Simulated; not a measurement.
**Ga7P8: geometry relaxation (part 1 of 2)**

System: Ga7P8 (defect cell, 15 atoms in the cell).
Method: DFT PBE, scalar-relativistic, plane waves, PAW, spin-polarised.

The structure derives from a Materials Project entry. It belongs to a series of runs on one base structure; here: Ga vacancy (site b), charge +0, atoms relaxed at the host's cell, started again with a moment of 1 μB. Figures and captions count atoms from 1; the log counts them from 0 in places.

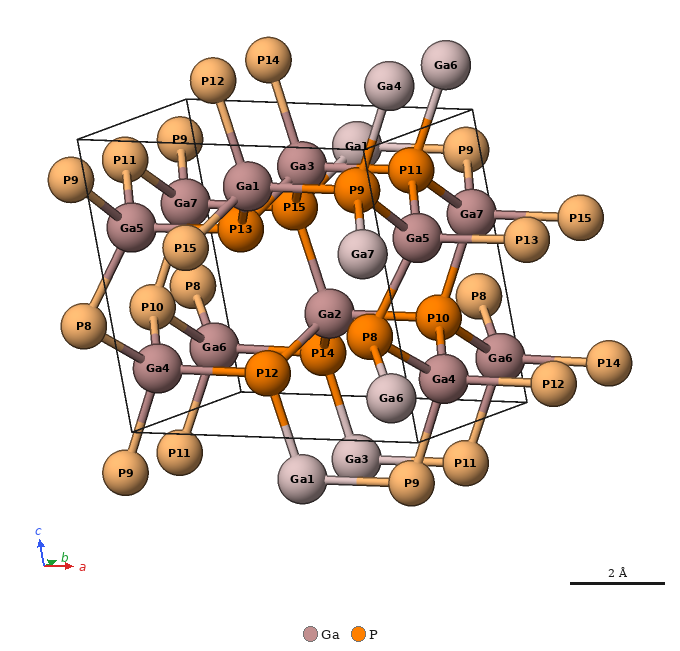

Fig. 1: The input geometry (ball-and-stick view of the cell of the calculation, seen slightly off an axis; neighbours outside the cell are drawn fainter; atoms are numbered from 1 in the order of the input).

## Input
```yaml
crystal:
  lattice:
    - [0.0, 0.0, 6.3938253771]
    - [-7.7621949439, 0.0, 0.0]
    - [3.881097472, -6.7222580106, 0.0]
  atoms:
    - { symbol: Ga, position: [0.5004076944, 0.1686809617, 0.8343404808] }
    - { symbol: Ga, position: [0.5004076944, 0.6656595192, 0.3313190383] }
    - { symbol: Ga, position: [0.5004076944, 0.6656595192, 0.8343404808] }
    - { symbol: Ga, position: [0.9989050066, 0.3270534319, 0.1729465681] }
    - { symbol: Ga, position: [0.9989050066, 0.3270534319, 0.6541068638] }
    - { symbol: Ga, position: [0.9989050066, 0.8458931362, 0.1729465681] }
    - { symbol: Ga, position: [0.9973344672, 0.8333333333, 0.6666666667] }
    - { symbol: P, position: [0.8318338035, 0.1666666667, 0.3333333333], spin: 0.25 }
    - { symbol: P, position: [0.88154368, 0.1688591516, 0.8344295758] }
    - { symbol: P, position: [0.88154368, 0.6655704242, 0.3311408484] }
    - { symbol: P, position: [0.88154368, 0.6655704242, 0.8344295758] }
    - { symbol: P, position: [0.3806578703, 0.3307473647, 0.1692526353], spin: 0.25 }
    - { symbol: P, position: [0.3806578703, 0.3307473647, 0.6614947295], spin: 0.25 }
    - { symbol: P, position: [0.3806578703, 0.8385052705, 0.1692526353], spin: 0.25 }
    - { symbol: P, position: [0.3783386364, 0.8333333333, 0.6666666667] }
  host:
    lattice:
      - [3.881097472, 0.0, 0.0]
      - [-1.940548736, 3.3611290053, 0.0]
      - [0.0, 0.0, 6.3938253771]
    atoms:
      - { symbol: Ga, position: [0.6666666667, 0.3333333333, 0.4999503391] }
      - { symbol: Ga, position: [0.3333333333, 0.6666666667, -4.96609e-05] }
      - { symbol: P, position: [0.6666666667, 0.3333333333, 0.8740496609] }
      - { symbol: P, position: [0.3333333333, 0.6666666667, 0.3740496609] }
basis:
  ecutwfc: 420
  xc_grid: 2
kpoints:
  mp_grid: { grid: [1, 1, 1], shift: [0.0, 0.0, 0.0] }
hamiltonian:
  xc: pbe
scf:
  occupations: { method: gaussian, width: 0.01 }
output:
  forces: true
  stress: false
  eigenvalues: true
  populations: true
  charged_corrections:
    defect_position: [0.49995034, 0.16666667, 0.33333333]
    epsilon: [[12.175, 0.0, 0.0], [0.0, 12.175, 0.0], [0.0, 0.0, 12.9624]]
magnetization:
  spin_polarized: true
relax:
  adjacent_minimum: "off"
  f_tol: 0.025
  max_steps: 45
```

Machine: 4 threads of Intel Xeon @ 2.70GHz, 189 GiB of memory available, shared host.

Command:
```bash
dft run input.yaml --threads 4 --pin off --max-ram 10240MiB --backend cpu --events-out ev --progress --plain --runs-dir out
```

## The program's output
```
Engine: dft, x86_64-unknown-linux-gnu
Pseudopotentials: kind: paw
Pseudopotential: Ga, paw, valence charge 13, recommended cutoff 420 eV (normal), Ga.paw
Pseudopotential: P, paw, valence charge 5, recommended cutoff 420 eV (normal), P.paw
Functional definition: PBE
  parameter kappa = 0.804
  parameter beta = 0.06672455060314922
  exchange = pbe_x(kappa = kappa, mu = beta*pi^2/3)
  correlation = pbe_c(beta = beta)
Crystal: 15 atoms, lattice volume = 333.626 Å³
Basis set: ecut = 420 eV, 6459 PW (Γ), exchange–correlation on 90×108×108 points (8 copies of the dense FFT grid, shifted against one another)
Bands: 81, of which v1, the nominal top of the filled ones, is band 66 counted from 1 (65 counted from 0)
Symmetry: 6 space group operations
Space group: P3m1 (ITA 156), of the structure as read, at distance tolerance 6.9e-5 Å
Magnetic group: BNS 156.49 (UNI 1279), of the structure as read, at distance tolerance 6.9e-5 Å
k-points: 1
Non-local potential: Ga, projectors of the file, l = 0: 2, l = 1: 2, l = 2: 3, l = 3: 1
Non-local potential: P, projectors of the file, l = 0: 2, l = 1: 2, l = 2: 2
PAW form: soft (Blöchl's): semilocal exchange-correlation on the pseudo side does not see the compensation charge
PAW one-centre angular grid: Ga, 590 points (default); XC on 64 Gauss nodes
PAW one-centre angular grid: P, 110 points (default); XC on 64 Gauss nodes
Initial density: superposition of atomic densities (chi_scale 0.1, normalization cell)
Starting moments: Σ|m| = 1 μB on 4 of 15 sites
Initial wavefunctions: pseudopotential atomic-orbital guess
Functional: x = pbe(κ = 0.804, μ = 0.2195149727645171), c = pbe(β = 0.06672455060314922)
SCF iter   1: F=—  HF=-32525.793439 eV  |F-HF|=—  |Δ(HF+E_count)|=         —  Δρ=2.30e-2 (↑2.24e-2 ↓2.30e-2)  dr2=8.23e0  dr2_m=2.27e-2  M=1.000 μB ∫|m|=1.062 μB  β_m=0.30  ethr=3.10e-3  ⟨swp⟩=7.0  Hψ=668  notcnv=0
preconditioner: auto → Kerker (q_TF=auto, 2.335 Å⁻¹)  [metal: Δε(μ)=0.000 eV  Ē_g=12.462 eV  σ=0.010 eV  W_gap=0.01  n_scr=70 (ndim 8)  ℏωp=23.3 eV  f_vac=0.000  D(μ)=112.84/eV (n_scr^D=2690)]
spin=Collinear: Kerker preconditioning applied to the charge; magnetization (m = ρ↑ − ρ↓) channel mixes plain (no charge-response kernel on spin).
SCF iter   2: F=—  HF=-32524.718739 eV  |F-HF|=—  |Δ(HF+E_count)|=    1.07e0  Δρ=1.73e-2 (↑1.70e-2 ↓1.73e-2)  dr2=4.30e0  dr2_m=1.29e-2  M=1.000 μB ∫|m|=1.068 μB  β_m=0.30  ethr=3.10e-3  ⟨swp⟩=2.0  Hψ=204  notcnv=0  defer=14
SCF iter   3: F=—  HF=-32523.872196 eV  |F-HF|=—  |Δ(HF+E_count)|=   8.47e-1  Δρ=1.00e-2 (↑1.00e-2 ↓7.43e-3)  dr2=8.15e-1  dr2_m=1.13e-1  M=2.983 μB ∫|m|=2.996 μB  β_m=1.00  ethr=3.10e-3  ⟨swp⟩=3.0  Hψ=232  notcnv=0  defer=14
SCF iter   4: F=—  HF=-32523.995258 eV  |F-HF|=—  |Δ(HF+E_count)|=   1.23e-1  Δρ=5.69e-3 (↑5.69e-3 ↓4.56e-3)  dr2=3.79e-1  dr2_m=1.28e-2  M=3.000 μB ∫|m|=3.145 μB  β_m=0.30  ethr=6.22e-4  ⟨swp⟩=2.5  Hψ=217  notcnv=0  defer=14
SCF iter   5: F=—  HF=-32523.987892 eV  |F-HF|=—  |Δ(HF+E_count)|=   7.37e-3  Δρ=2.72e-3 (↑2.72e-3 ↓2.49e-3)  dr2=6.60e-2  dr2_m=9.62e-3  M=3.000 μB ∫|m|=3.155 μB  β_m=0.30  ethr=2.90e-4  ⟨swp⟩=2.5  Hψ=203  notcnv=0  defer=14
Mixer restart at iter 5: flushing history
spin-set hold released at iteration 5 (site moments contracting): the magnetisation degrees of freedom join the quasi-Newton model from the next iteration; the mixer history was flushed
SCF iter   6: F=—  HF=-32523.998467 eV  |F-HF|=—  |Δ(HF+E_count)|=   1.06e-2  Δρ=2.10e-3 (↑2.10e-3 ↓1.99e-3)  dr2=4.19e-2  dr2_m=6.26e-3  M=3.000 μB ∫|m|=3.171 μB  β_m=0.65  ethr=5.04e-5  ⟨swp⟩=2.0  Hψ=162  notcnv=0  defer=14
SCF iter   7: F=—  HF=-32524.030519 eV  |F-HF|=—  |Δ(HF+E_count)|=   3.21e-2  Δρ=5.46e-4 (↑4.27e-4 ↓5.46e-4)  dr2=5.29e-3  dr2_m=1.11e-4  M=3.000 μB ∫|m|=3.222 μB  β_m=0.77  ethr=3.20e-5  ⟨swp⟩=3.5  Hψ=245  notcnv=0  defer=14
SCF iter   8: F=—  HF=-32524.035201 eV  |F-HF|=—  |Δ(HF+E_count)|=   4.68e-3  Δρ=3.02e-4 (↑3.02e-4 ↓2.99e-4)  dr2=1.74e-3  dr2_m=1.11e-5  M=3.000 μB ∫|m|=3.227 μB  β_m=0.68  ethr=4.04e-6  ⟨swp⟩=2.0  Hψ=310  notcnv=0  defer=14
SCF iter   9: F=—  HF=-32524.035746 eV  |F-HF|=—  |Δ(HF+E_count)|=   5.45e-4  Δρ=1.58e-4 (↑1.31e-4 ↓1.58e-4)  dr2=2.72e-4  dr2_m=3.12e-5  M=3.000 μB ∫|m|=3.228 μB  β_m=0.84  ethr=1.32e-6  ⟨swp⟩=2.0  Hψ=296  notcnv=0  defer=14
SCF iter  10: F=—  HF=-32524.036125 eV  |F-HF|=—  |Δ(HF+E_count)|=   3.80e-4  Δρ=5.70e-5 (↑3.83e-5 ↓5.70e-5)  dr2=3.16e-5  dr2_m=3.45e-6  M=3.000 μB ∫|m|=3.225 μB  β_m=0.92  ethr=2.08e-7  ⟨swp⟩=2.0  Hψ=224  notcnv=0  defer=14
SCF iter  11: F=-32524.036162 eV  HF=-32524.036163 eV  |F-HF|=8.45e-7  |Δ(HF+E_count)|=   3.78e-5  Δρ=1.53e-5 (↑1.18e-5 ↓1.53e-5)  dr2=5.34e-6  dr2_m=1.54e-7  M=3.000 μB ∫|m|=3.224 μB  ethr=1.19e-8  ⟨swp⟩=12.5  Hψ=774  notcnv=0
SCF 1 converged in 11 iterations: F = -32524.036162 eV  dr2 = 5.34e-6
  greatest PAW one-centre occupation: 0.995 electrons in one spin orbital (limit 2), on the Ga atom at site 4 (counted from 0), in its partial waves of l = 2
relax step   1: F+E_penalty+E_count = -32524.03616240 eV  Δ(F+E_penalty+E_count) = +0.000e0 eV  max|allowed force component| = 2.201e-2 eV/Å  Δτ_max = 0.0000 Å  (11 SCF iters, dr2 threshold 1.56e-5 eV, accepted)
Initial density: handed on by an earlier stage of this run
Starting moments: Σ|m| = 1 μB on 4 of 15 sites; this step starts from the density that it was given
Initial wavefunctions: those handed on with the density
iter 1 solved again at ethr=4.09e-9 eV; its pass at ethr=3.10e-3 eV (dr2=5.35e-6 eV) is discarded
SCF iter   1: F=—  HF=-32524.036163 eV  |F-HF|=—  |Δ(HF+E_count)|=         —  Δρ=1.53e-5 (↑1.18e-5 ↓1.53e-5)  dr2=5.35e-6  dr2_m=1.54e-7  M=3.000 μB ∫|m|=3.224 μB  β_m=0.30  ethr=4.09e-9  ⟨swp⟩=1.0  Hψ=392  notcnv=0
preconditioner: auto → Resta (q_TF=auto, 2.335 Å⁻¹)  ε∞=4.2  [insulator: Δε(μ)=0.256 eV  Ē_g=13.020 eV  σ=0.010 eV  W_gap=1.00  n_scr=70 (ndim 8)  ℏωp=23.3 eV  f_vac=0.030  D(μ)=0.00/eV (n_scr^D=0)  ε∞_Penn≈4.2]
spin=Collinear: Resta preconditioning applied to the charge; magnetization (m = ρ↑ − ρ↓) channel mixes plain (no charge-response kernel on spin).
SCF iter   2: F=—  HF=-32524.036163 eV  |F-HF|=—  |Δ(HF+E_count)|=   1.90e-7  Δρ=1.09e-5 (↑9.86e-6 ↓1.09e-5)  dr2=2.71e-6  dr2_m=8.07e-8  M=3.000 μB ∫|m|=3.224 μB  β_m=0.61  ethr=4.08e-9  ⟨swp⟩=1.0  Hψ=145  notcnv=0
SCF iter   3: F=—  HF=-32524.036164 eV  |F-HF|=—  |Δ(HF+E_count)|=   1.05e-6  Δρ=3.98e-6 (↑3.98e-6 ↓3.73e-6)  dr2=3.32e-7  dr2_m=5.46e-9  M=3.000 μB ∫|m|=3.224 μB  β_m=0.65  ethr=2.07e-9  ⟨swp⟩=2.0  Hψ=206  notcnv=0
SCF iter   4: F=-32524.036165 eV  HF=-32524.036165 eV  |F-HF|=8.13e-9  |Δ(HF+E_count)|=   2.37e-7  Δρ=1.50e-6 (↑1.43e-6 ↓1.50e-6)  dr2=4.00e-8  dr2_m=1.38e-10  M=3.000 μB ∫|m|=3.224 μB  ethr=7.63e-11  ⟨swp⟩=6.5  Hψ=622  notcnv=0
SCF 2 converged in 4 iterations: F = -32524.036165 eV  dr2 = 4.00e-8
  greatest PAW one-centre occupation: 0.995 electrons in one spin orbital (limit 2), on the Ga atom at site 3 (counted from 0), in its partial waves of l = 2
relax step   2: F+E_penalty+E_count = -32524.03616473 eV  Δ(F+E_penalty+E_count) = -2.332e-6 eV  max|allowed force component| = 2.190e-2 eV/Å  Δτ_max = 0.0000 Å  (4 SCF iters, accepted)
```

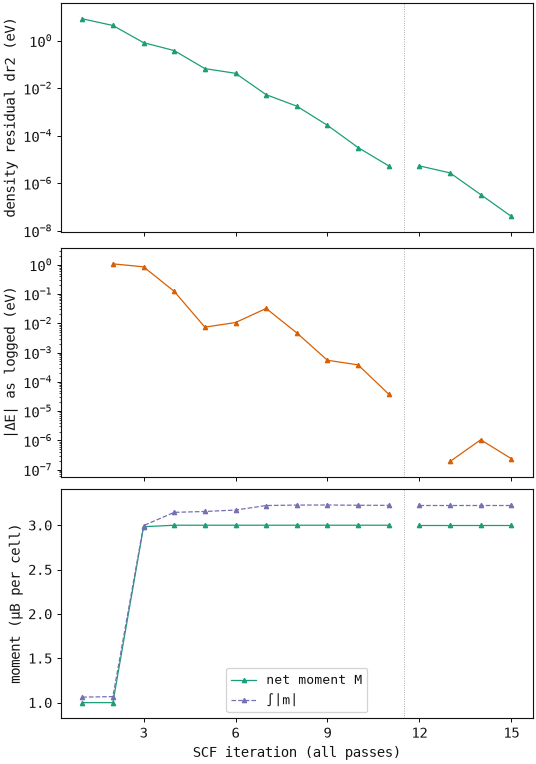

Fig. 2: Convergence of the self-consistent field: density residual dr2, size of the energy change and magnetic moment against the SCF iteration. The dotted lines part the SCF passes of the relaxation: geometry steps, rejected trials and re-solves on a re-selected basis. The passes take 11 and 4 iterations. The net moment goes from 1.0 to 3.0 μB per cell.

```
SCF converged after 4 iterations
Magnetization: 3.0000 μB (67.0000 up, 64.0000 down)
Absolute magnetization: 3.2261 μB (∫|ρ↑−ρ↓|, with the PAW one-centre terms)
Spin contamination: 0.0145 ħ² per cell (⟨S²⟩ above its minimum at these occupations)
Per-site moments (μB) at R_I (Å): [(0.00546497829341585, 0.9810766934896964), (0.005464978293415919, 0.981076693489697), (0.005464978293415915, 0.9810766934896974), (0.008544253028108696, 0.9890375937903277), (0.008544253028108647, 0.9890375937903275), (0.008544253028108881, 0.9890375937903277), (-0.00012694435915959305, 0.9792295178931975), (0.19995562805816933, 0.9926458458934303), (0.08506997418272197, 0.9792295178931978), (0.08506997418272179, 0.9792295178931975), (0.08506997418272186, 0.9792295178931976), (0.40786466895838336, 0.981076693489697), (0.4078646689583828, 0.9810766934896964), (0.4078646689583836, 0.9810766934896974), (0.05514158878169269, 0.9840524549604961)]
Free energy (F): -32524.036165 eV
Harris-Foulkes:  -32524.036165 eV  (|F-HF|=8.13e-9)
Internal energy: -32524.036165 eV  (E = F + TS)
E sigma→0 (E₀):  -32524.036165 eV
Fermi energy:    6.372538 eV
--- Per-component energies (eV) ---
  E_band       = -534.163169
  E_kinetic    = 1366.357419
  E_local      = -16464.017566  (includes V_loc(G=0)·N_el)
  E_nonlocal   = 3249.135398
  E_hartree    = 7575.245393
  E_xc         = -967.232942
  E_vxc        = -881.202752  (∫ρ·V_xc dr)
  E_paw        = -18485.772427  (= ΣΔE_a)
  E_vpaw       = -2954.912460  (= ΣTr[D̂ρ^β])
  E_aug_tail   = -0.000738  (compensation charges beyond the density's cutoff)
  E_ewald      = -8797.750704
  E_smearing   = -0.000000  (= −TS)
  E_closure    = 0.000000  (closes the sum)
  Σ components = -32524.036165   (vs F -32524.036165, Δ=0.00e0)
```

Timing: the PBE relaxation behind this (15 atoms in its input) took 4.6 s on 4 threads of Intel Xeon at 2.7 GHz. The machine was shared with other jobs. The program was a development build.
